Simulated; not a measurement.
Consider Ta$_{3}$S (slab).

```xyz
4
Lattice="2.9525 0.0000 0.0000 -1.4762 2.5569 0.0000 0.0000 0.0000 20.2740" Properties=species:S:1:pos:R:3 pbc="T T T"
Ta    1.4762    0.8523    4.0001
Ta    0.0000    1.7046    6.3867
Ta    0.0000    0.0000    8.7740
S     0.9842    0.8523   10.6051
```

A point of a scan over the structure, not its minimum; not relaxed (largest force 1.9 eV/Å); computed without spin polarisation; PAW files of the earlier set (soft_1).

Level of theory: DFT PBEsol, scalar-relativistic, plane waves, PAW.

What will maps of the valence pseudo-density and electron localisation function show?

Answer. Ta–Ta (2.95 Å): ρ at the midpoint is about 0.28 e/Å³; the ELF is about 0.30 at the midpoint; no shared electron pair shows on this line.

Does the calculation give a band gap?

Answer. It is gapless in this calculation (a metal or semimetal).

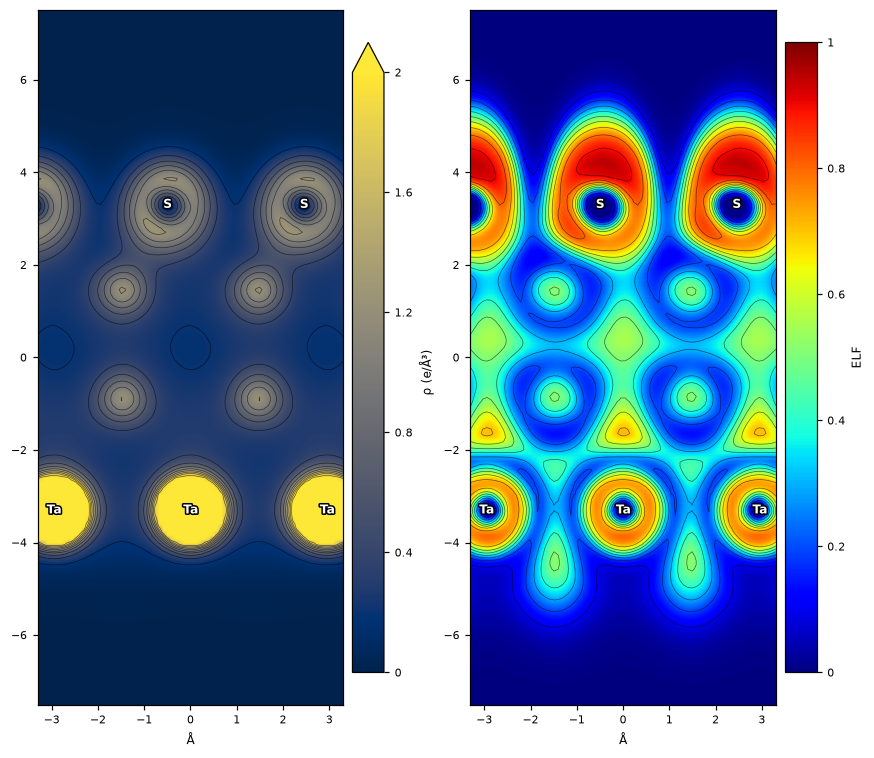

Computed valence pseudo-density and electron localisation function on the (010) plane of the calculation cell, a cut from vacuum to vacuum, in this order. Atoms just off the plane (Ta, 0.9 Å away) can leave unmarked features too.

Timing: the PBEsol relaxation behind this (4 atoms in its input) needed 68 s of wall time on one thread of Arm Neoverse V2, with a peak memory of 0.43 GiB. The command was `dft run input.yaml --threads 1 --pin off --max-ram 3072MiB --backend cpu --events-out ev --progress --plain --runs-dir out`. The host was shared, so the time is rough. The program was a development build.
